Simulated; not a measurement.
# Counting the atoms in a cell of LaAg

LaAg, orthorhombic, space group Pmma (No. 51), with a = 4.938 Å, b = 3.759 Å and c = 5.496 Å. The picture shows the structure after relaxing cell and atoms with PBEsol.

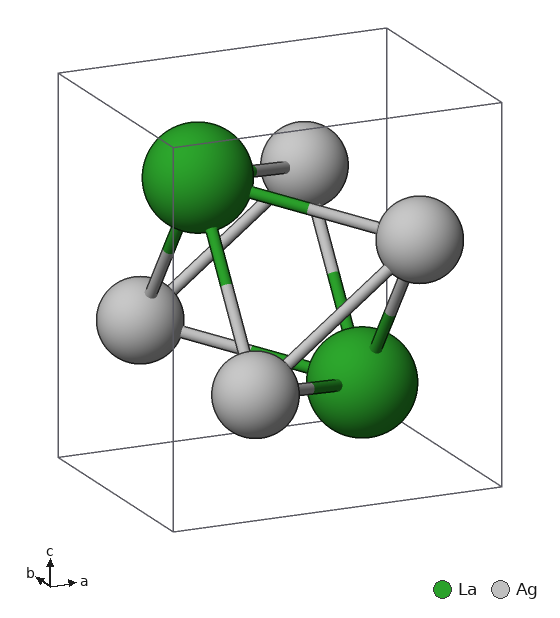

The picture shows more atoms than one cell owns: a corner is shared by eight cells, an edge by four and a face by two. That gives:

| element | place | drawn | share of each | atoms |
| --- | --- | --- | --- | --- |
| La | inside | 2 | 1 | 2 |
| Ag | on a face | 4 | 1/2 | 2 |

So the cell holds 2 La and 2 Ag, which is two formula units of LaAg.

Its volume is 102.02 Å³ and the atoms in it weigh 493.55 u, so the density is 493.55 × 1.6605 / 102.02 = 8.03 g/cm³.

Run time: 29 s on 4 threads of Arm Neoverse V2, shared host (cell relaxation, PBEsol, LaAg, 4 atoms, k-mesh 8×12×8, cutoff 420 eV).
